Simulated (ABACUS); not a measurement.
## Band-structure run, with input and output: Sn

- system: Sn (I4₁/amd, 2 atoms in the cell)
- method: Kohn-Sham DFT of a periodic cell, LDA, GBRV ultrasoft 1.5 LDA, no spin polarisation (ABACUS 3.10.1)

The structure derives from a Materials Project entry. It belongs to a series of runs on one base structure; here: bands on the converged density.

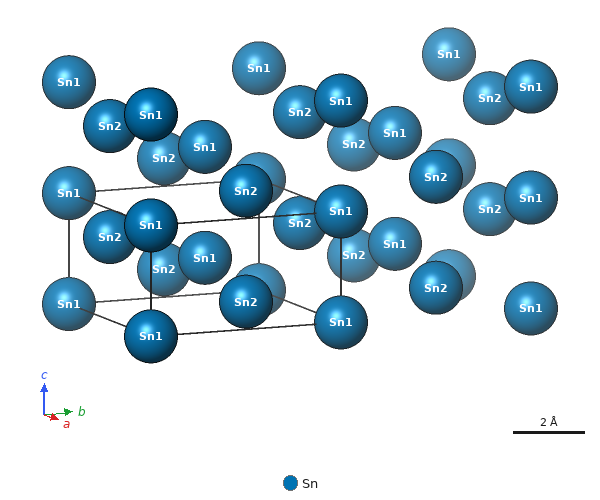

The structure (spheres-only view of the cell 2 times as large as that of the calculation, set on its symmetry axes, repeated 1 × 2 × 2, seen slightly off an axis; atoms are numbered from 1 in the order of the input).

**Input**
```
INPUT_PARAMETERS
suffix              Sn
calculation         nscf
basis_type          pw
pseudo_dir          ./
symmetry            -1
dft_functional      pz
ecutwfc             40.0
pseudo_rcut         10
nspin               1
nbands              24
ks_solver           dav
smearing_method     fd
smearing_sigma      0.00367493
scf_thr             1e-08
scf_nmax            100
mixing_type         broyden
mixing_beta         0.7
ecutrho             320.0
init_chg            file
pw_diag_thr         1e-07
out_band            1
kpar                4
```

**File STRU**
```
ATOMIC_SPECIES
Sn 118.7100 sn_lda_v1.4.uspp.F.UPF

LATTICE_CONSTANT
1.8897261246

LATTICE_VECTORS
-2.9401404553 2.9401404553 1.5993019889
2.9401404553 -2.9401404553 1.5993019889
2.9401404553 2.9401404553 -1.5993019889

ATOMIC_POSITIONS
Direct

Sn
0.0
2
0.0000000000 0.0000000000 0.0000000000 1 1 1
0.7500000000 0.2500000000 0.5000000000 1 1 1
```

**File KPT**
```
K_POINTS
11
Line
0.00000000 0.00000000 0.00000000 10 // G
0.00000000 0.00000000 0.50000000 10 // X
-0.50000000 0.50000000 0.50000000 10 // M
0.00000000 0.00000000 0.00000000 10 // G
0.32397157 0.32397157 -0.32397157 10 // Z
0.25000000 0.25000000 0.25000000 10 // P
0.00000000 0.50000000 0.00000000 10 // N
-0.32397157 0.67602843 0.32397157 10 // Z1
-0.50000000 0.50000000 0.50000000 1 // M
0.00000000 0.00000000 0.50000000 10 // X
0.25000000 0.25000000 0.25000000 1 // P
```

Launched with:
```bash
OMP_NUM_THREADS=1 mpirun -np 4 abacus > log
```

**Output**
```
ABACUS v3.10.1

               Atomic-orbital Based Ab-initio Computation at UStc

 ------------------------------------------------------------------------------------

 READING GENERAL INFORMATION
                           global_out_dir = OUT.Sn/
                           global_in_card = INPUT
                               pseudo_dir = ./
                              orbital_dir =
                                    DSIZE = 4
                                    GSIZE = 1

 READING UNITCELL INFORMATION
                                    ntype = 1
                  lattice constant (Bohr) = 1.88973
              lattice constant (Angstrom) = 1

 READING ATOM TYPE 1
                               atom label = Sn
                      L=0, number of zeta = 1
                      L=1, number of zeta = 1
                      L=2, number of zeta = 1
             number of atom for this type = 2

                        TOTAL ATOM NUMBER = 2
DIRECT COORDINATES
    atom                   x                   y                   z     mag                  vx                  vy                  vz
taud_Sn1            0.0000000000        0.0000000000        0.0000000000  0.0000        0.0000000000        0.0000000000        0.0000000000
taud_Sn2            0.7500000000        0.2500000000        0.5000000000  0.0000        0.0000000000        0.0000000000        0.0000000000

                          Volume (Bohr^3) = 373.184
                             Volume (A^3) = 55.3001

 Lattice vectors: (Cartesian coordinate: in unit of a_0)
             -2.94014            +2.94014             +1.5993
             +2.94014            -2.94014             +1.5993
             +2.94014            +2.94014             -1.5993
 Reciprocal vectors: (Cartesian coordinate: in unit of 2 pi/a_0)
                   +0            +0.17006           +0.312636
             +0.17006                  +0           +0.312636
             +0.17006            +0.17006                  +0
 The esolver type has been set to : ksdft_pw

                PAO radial cut off (Bohr) = 10

 Read in pseudopotential file is sn_lda_v1.4.uspp.F.UPF
                     pseudopotential type = US
          exchange-correlation functional = PZ
                 nonlocal core correction = 1
                        valence electrons = 14
                                     lmax = 2
                           number of zeta = 3
                     number of projectors = 6
                           L of projector = 0
                           L of projector = 0
                           L of projector = 1
                           L of projector = 1
                           L of projector = 2
                           L of projector = 2
     initial pseudo atomic orbital number = 18

 SETUP THE ELECTRONS NUMBER
            electron number of element Sn = 14
      total electron number of element Sn = 28
            AUTOSET number of electrons:  = 28
                           occupied bands = 14
                                   NBANDS = 24
                                   NLOCAL = 18

%%%%%%%%%%%%%%%%%%%%%%%%%%%%%%%%%%%%%%%%%%%%%%%%%%%%%%%%%%%%%%%%%%%%%%%%%%%%%%%%%%%%%%%%%%%%%%%%%%%%%%%%%%
 Warning: the number of valence electrons in pseudopotential > 4 for Sn: [Kr] 4d10 5s2 5p2
 Pseudopotentials with additional electrons can yield (more) accurate outcomes, but may be less efficient.
 If you're confident that your chosen pseudopotential is appropriate, you can safely ignore this warning.
%%%%%%%%%%%%%%%%%%%%%%%%%%%%%%%%%%%%%%%%%%%%%%%%%%%%%%%%%%%%%%%%%%%%%%%%%%%%%%%%%%%%%%%%%%%%%%%%%%%%%%%%%%

 SETUP THE PLANE WAVE BASIS
 energy cutoff for charge/potential (unit:Ry) = 160
            fft grid for charge/potential = [ 36, 36, 36 ]
                        fft grid division = [ 1, 1, 1 ]
        big fft grid for charge/potential = [ 48, 48, 48 ]
                                     nbxx = 110592
                                     nrxx = 46656

 SETUP PLANE WAVES FOR CHARGE/POTENTIAL
                    number of plane waves = 12733
                         number of sticks = 603

 PARALLEL PW FOR CHARGE/POTENTIAL
     PROC   COLUMNS(POT)             PW
        1            603          12733
 --------------- sum -------------------
        1            603          12733
                            number of |g| = 792
                                  max |g| = 14.4602
                                  min |g| = 0

 energy cutoff for dense charge/potential (unit:Ry) = 320
      fft grid for dense charge/potential = [ 48, 48, 48 ]
                                     nrxx = 110592

 SETUP PLANE WAVES FOR dense CHARGE/POTENTIAL
                    number of plane waves = 36045
                         number of sticks = 1209

 PARALLEL PW FOR dense CHARGE/POTENTIAL
     PROC   COLUMNS(POT)             PW
        1           1209          36045
 --------------- sum -------------------
        1           1209          36045
                            number of |g| = 2044
                                  max |g| = 28.9398
                                  min |g| = 0

----------- Double Check Mixing Parameters Begin ------------
mixing_type: broyden
mixing_beta: 0.7
mixing_gg0: 1
mixing_gg0_min: 0.1
mixing_ndim: 8
----------- Double Check Mixing Parameters End ------------

 SETUP K-POINTS
                                    nspin = 1
                                   nkstot = 92
K-POINTS DIRECT COORDINATES
 KPOINTS    DIRECT_X    DIRECT_Y    DIRECT_Z  WEIGHT
       1  0.00000000  0.00000000  0.00000000  1.0000
       2  0.00000000  0.00000000  0.05000000  1.0000
       3  0.00000000  0.00000000  0.10000000  1.0000
       4  0.00000000  0.00000000  0.15000000  1.0000
       5  0.00000000  0.00000000  0.20000000  1.0000
       6  0.00000000  0.00000000  0.25000000  1.0000
       7  0.00000000  0.00000000  0.30000000  1.0000
       8  0.00000000  0.00000000  0.35000000  1.0000
       9  0.00000000  0.00000000  0.40000000  1.0000
      10  0.00000000  0.00000000  0.45000000  1.0000
      11  0.00000000  0.00000000  0.50000000  1.0000
      12 -0.05000000  0.05000000  0.50000000  1.0000
      13 -0.10000000  0.10000000  0.50000000  1.0000
      14 -0.15000000  0.15000000  0.50000000  1.0000
      15 -0.20000000  0.20000000  0.50000000  1.0000
      16 -0.25000000  0.25000000  0.50000000  1.0000
      17 -0.30000000  0.30000000  0.50000000  1.0000
      18 -0.35000000  0.35000000  0.50000000  1.0000
      19 -0.40000000  0.40000000  0.50000000  1.0000
      20 -0.45000000  0.45000000  0.50000000  1.0000
      21 -0.50000000  0.50000000  0.50000000  1.0000
      22 -0.45000000  0.45000000  0.45000000  1.0000
      23 -0.40000000  0.40000000  0.40000000  1.0000
      24 -0.35000000  0.35000000  0.35000000  1.0000
      25 -0.30000000  0.30000000  0.30000000  1.0000
      26 -0.25000000  0.25000000  0.25000000  1.0000
      27 -0.20000000  0.20000000  0.20000000  1.0000
      28 -0.15000000  0.15000000  0.15000000  1.0000
      29 -0.10000000  0.10000000  0.10000000  1.0000
      30 -0.05000000  0.05000000  0.05000000  1.0000
[... 62 further k points ...]

           k-point number in this process = 23
       minimum distributed K point number = 23

[... K-POINTS CARTESIAN COORDINATES: 23 rows ...]

[... K-POINTS DIRECT COORDINATES: 23 rows ...]

 SETUP PLANE WAVES FOR WAVE FUNCTIONS
     energy cutoff for wavefunc (unit:Ry) = 40
              fft grid for wave functions = [ 36, 36, 36 ]
                    number of plane waves = 2079
                         number of sticks = 183

 PARALLEL PW FOR WAVE FUNCTIONS
     PROC   COLUMNS(POT)             PW
        1            183           2079
 --------------- sum -------------------
        1            183           2079

 SETUP NONLOCAL PSEUDOPOTENTIALS IN PLANE WAVE BASIS
 Sn non-local projectors:
 projector 1 L=0
 projector 2 L=0
 projector 3 L=1
 projector 4 L=1
 projector 5 L=2
 projector 6 L=2
      TOTAL NUMBER OF NONLOCAL PROJECTORS = 36

 Init Non-Local PseudoPotential table :
 Init Non-Local-Pseudopotential done.

                                     npwx = 1598

 Make real space PAO into reciprocal space.
       max mesh points in Pseudopotential = 769
     dq(describe PAO in reciprocal space) = 0.01
                                    max q = 763

 number of pseudo atomic orbitals for Sn is 3
WARNING: norm of atomic wavefunction # 3 of atomic type Sn is 0.999983, renormalized

 -------------------------------------------
 NONSELF-CONSISTENT
 -------------------------------------------
                                 init_chg = file
 try to read charge from file
 Read in the charge density: OUT.Sn//Sn-CHARGE-DENSITY.restart

 PW ALGORITHM --------------- ION=   1  ELEC=   1--------------------------------
 k(1/92) Iter steps (avg)=21 threshold=1e-07
 k(2/92) Iter steps (avg)=25 threshold=1e-07
 k(3/92) Iter steps (avg)=27 threshold=1e-07
 k(4/92) Iter steps (avg)=25 threshold=1e-07
 k(5/92) Iter steps (avg)=29 threshold=1e-07
 k(6/92) Iter steps (avg)=28 threshold=1e-07
 k(7/92) Iter steps (avg)=25 threshold=1e-07
 k(8/92) Iter steps (avg)=20 threshold=1e-07
 k(9/92) Iter steps (avg)=21 threshold=1e-07
 k(10/92) Iter steps (avg)=16 threshold=1e-07
 k(11/92) Iter steps (avg)=16 threshold=1e-07
 k(12/92) Iter steps (avg)=29 threshold=1e-07
 k(13/92) Iter steps (avg)=27 threshold=1e-07
 k(14/92) Iter steps (avg)=28 threshold=1e-07
 k(15/92) Iter steps (avg)=27 threshold=1e-07
 k(16/92) Iter steps (avg)=27 threshold=1e-07
 k(17/92) Iter steps (avg)=26 threshold=1e-07
 k(18/92) Iter steps (avg)=26 threshold=1e-07
 k(19/92) Iter steps (avg)=28 threshold=1e-07
 k(20/92) Iter steps (avg)=30 threshold=1e-07
 k(21/92) Iter steps (avg)=45 threshold=1e-07
 k(22/92) Iter steps (avg)=32 threshold=1e-07
 k(23/92) Iter steps (avg)=18 threshold=1e-07
[... levels at 23 k points of this process ...]

 Density error is 0.00000000000
                          Error Threshold = 1.00000000000e-07
----------------------------------------------------------
     Energy           Rydberg                 eV
----------------------------------------------------------
 E_KohnSham     -317.9345205134      -4325.7210698808
 E_KS(sigma->0) -317.9343657629      -4325.7189643922
 E_Harris       -317.9345205134      -4325.7210698808
 E_band         -13.2192014739       -179.8564630549
 E_one_elec     -113.7278565511      -1547.3468704220
 E_Hartree      76.6686105240        1043.1299608687
 E_xc           -84.7996470867       -1153.7583887677
 E_Ewald        -196.0753178986      -2667.7415605825
 E_entropy(-TS) -0.0003095010        -0.0042109772
 E_descf        0.0000000000         0.0000000000
 E_exx          0.0000000000         0.0000000000
 E_Fermi        0.7165769117         9.7495290543
----------------------------------------------------------

 charge density convergence is achieved
 final etot is -4325.7210699 eV
 EFERMI = 9.7495290543 eV

 STATE ENERGY(eV) AND OCCUPATIONS    NSPIN == 1
 1/23 kpoint (Cartesian) = 0.0000 0.0000 0.0000 (1575 pws)
       1       -11.3623      0.0217391
       2       -11.2777      0.0217391
       3       -11.2391      0.0217391
       4       -11.2247      0.0217391
       5       -11.0807      0.0217391
       6       -11.0807      0.0217391
       7       -11.0702      0.0217391
       8       -11.0702      0.0217391
       9       -10.9905      0.0217391
      10       -10.8871      0.0217391
      11      -0.902589      0.0217391
      12        6.28155      0.0217391
      13        8.20281      0.0217391
      14        8.20281      0.0217391
      15        13.2403    1.03859e-32
      16        16.1888    2.55025e-58
      17        16.1888    2.55025e-58
      18        16.7850    1.68961e-63
      19        16.8693    3.13244e-64
      20        19.9672        0.00000
      21        20.6354        0.00000
      22        21.3083        0.00000
      23        21.5492        0.00000
      24        21.5492        0.00000

 2/23 kpoint (Cartesian) = 0.0085030 0.0085030 0.0000 (1577 pws)
       1       -11.3603      0.0217391
       2       -11.2781      0.0217391
       3       -11.2374      0.0217391
       4       -11.2260      0.0217391
       5       -11.0817      0.0217391
       6       -11.0796      0.0217391
       7       -11.0697      0.0217391
       8       -11.0695      0.0217391
       9       -10.9917      0.0217391
      10       -10.8891      0.0217391
      11      -0.880548      0.0217391
      12        6.08810      0.0217391
      13        8.22913      0.0217391
      14        8.35501      0.0217391
      15        13.3428    1.33771e-33
      16        15.9385    3.80922e-56
      17        16.0568    3.57130e-57
      18        16.8402    5.60226e-64
      19        16.8575    3.96626e-64
      20        20.1121        0.00000
      21        20.6294        0.00000
      22        21.0864        0.00000
      23        21.6209        0.00000
      24        21.6722        0.00000

 3/23 kpoint (Cartesian) = 0.017006 0.017006 0.0000 (1582 pws)
       1       -11.3543      0.0217391
       2       -11.2791      0.0217391
       3       -11.2326      0.0217391
       4       -11.2296      0.0217391
       5       -11.0847      0.0217391
       6       -11.0763      0.0217391
       7       -11.0681      0.0217391
       8       -11.0674      0.0217391
       9       -10.9952      0.0217391
      10       -10.8951      0.0217391
      11      -0.814414      0.0217391
      12        5.63450      0.0217391
      13        8.30793      0.0217391
      14        8.68881      0.0217391
      15        13.6462    3.09617e-36
      16        15.4257    1.08341e-51
      17        15.7070    3.90228e-54
      18        16.7595    2.81709e-63
      19        16.8888    2.11798e-64
      20        20.5046        0.00000
      21        20.5433        0.00000
      22        20.8100        0.00000
      23        21.8291        0.00000
      24        21.9918        0.00000

 4/23 kpoint (Cartesian) = 0.025509 0.025509 0.0000 (1588 pws)
       1       -11.3444      0.0217391
       2       -11.2806      0.0217391
       3       -11.2355      0.0217391
       4       -11.2243      0.0217391
       5       -11.0897      0.0217391
       6       -11.0716      0.0217391
       7       -11.0660      0.0217391
       8       -11.0638      0.0217391
       9       -11.0010      0.0217391
      10       -10.9047      0.0217391
      11      -0.704208      0.0217391
      12        5.07574      0.0217391
      13        8.43877      0.0217391
      14        9.06214      0.0217391
      15        14.1375    1.67495e-40
      16        14.8230    1.85901e-46
      17        15.2278    5.66947e-50
      18        16.6430    2.89325e-62
      19        16.8183    8.68607e-64
      20        20.3872        0.00000
      21        20.5621        0.00000
      22        21.0558        0.00000
      23        22.1571        0.00000
      24        22.5350        0.00000

 5/23 kpoint (Cartesian) = 0.034012 0.034012 0.0000 (1594 pws)
       1       -11.3309      0.0217391
       2       -11.2822      0.0217391
       3       -11.2424      0.0217391
       4       -11.2133      0.0217391
       5       -11.0972      0.0217391
       6       -11.0659      0.0217391
       7       -11.0636      0.0217391
       8       -11.0590      0.0217391
       9       -11.0086      0.0217391
      10       -10.9171      0.0217391
      11      -0.549954      0.0217391
      12        4.48326      0.0217391
      13        8.62096      0.0217391
      14        9.42562      0.0217058
      15        14.1899    5.87582e-41
      16        14.6895    2.68736e-45
      17        14.7940    3.32166e-46
      18        16.5097    4.16444e-61
      19        16.6876    1.18554e-62
      20        20.2195        0.00000
      21        20.3473        0.00000
      22        21.6901        0.00000
      23        22.5845        0.00000
      24        23.0093        0.00000

 6/23 kpoint (Cartesian) = 0.042515 0.042515 0.0000 (1586 pws)
       1       -11.3141      0.0217391
       2       -11.2837      0.0217391
       3       -11.2498      0.0217391
       4       -11.1998      0.0217391
       5       -11.1072      0.0217391
       6       -11.0621      0.0217391
       7       -11.0600      0.0217391
       8       -11.0528      0.0217391
       9       -11.0176      0.0217391
      10       -10.9316      0.0217391
      11      -0.351739      0.0217391
      12        3.88889      0.0217391
      13        8.85350      0.0217391
      14        9.77436     0.00822437
      15        13.5543    1.94899e-35
      16        14.1341    1.79108e-40
      17        15.5881    4.20782e-53
      18        16.3762    6.00203e-60
      19        16.5357    2.47412e-61
      20        20.0661        0.00000
      21        20.1662        0.00000
      22        22.3655        0.00000
      23        23.0915        0.00000
      24        23.4418        0.00000

[... levels at 17 further k points ...]

 --------------------------------------------
 !FINAL_ETOT_IS -4325.721069880803 eV
 --------------------------------------------

 Output bands in file: OUT.Sn/BANDS_1.dat
```

**Standard output**
```
ABACUS v3.10.1

               Atomic-orbital Based Ab-initio Computation at UStc

%%%%%%%%%%%%%%%%%%%%%%%%%%%%%%%%%%%%%%%%%%%%%%%%%%%%%%%%%%%%%%%%%%%%%%%%%%%%%%%%%%%%%%%%%%%%%%%%%%%%%%%%%
 Warning: the number of valence electrons in pseudopotential > 4 for Sn: [Kr] 4d10 5s2 5p2
 Pseudopotentials with additional electrons can yield (more) accurate outcomes, but may be less efficient.
 If you're confident that your chosen pseudopotential is appropriate, you can safely ignore this warning.
%%%%%%%%%%%%%%%%%%%%%%%%%%%%%%%%%%%%%%%%%%%%%%%%%%%%%%%%%%%%%%%%%%%%%%%%%%%%%%%%%%%%%%%%%%%%%%%%%%%%%%%%%

 UNIFORM GRID DIM        : 36 * 36 * 36
 UNIFORM GRID DIM(BIG)   : 48 * 48 * 48
 UNIFORM GRID DIM(DENSE) : 48 * 48 * 48
 ---------------------------------------------------------
 ---------------------------------------------------------
 SPIN    KPOINTS         PROCESSORS  THREADS
 1       92              4           4
 ---------------------------------------------------------
 Use plane wave basis
 ---------------------------------------------------------
 ELEMENT NATOM       XC
 Sn      2
 ---------------------------------------------------------
 Initial plane wave basis and FFT box
 ---------------------------------------------------------
 -------------------------------------------
 NONSELF-CONSISTENT :
 -------------------------------------------
 START CHARGE      : file
 ITER       ETOT/eV          EDIFF/eV         DRHO     TIME/s
 DA1     -4.32572107e+03   0.00000000e+00   0.0000e+00   6.09
```

**Key numbers**

- outcome: converged
- space group (tolerance 0.01 Å): I4₁/amd (141)
- electrons treated: 28
- Fermi energy of the self-consistent step: 10.050 eV
- hardware: 4 threads of Intel Xeon @ 2.90GHz (Ice Lake), 16 GiB of memory available, shared host
- wall time: 7.6 s (CPU time 30 s)
- peak memory: 0.76 GiB
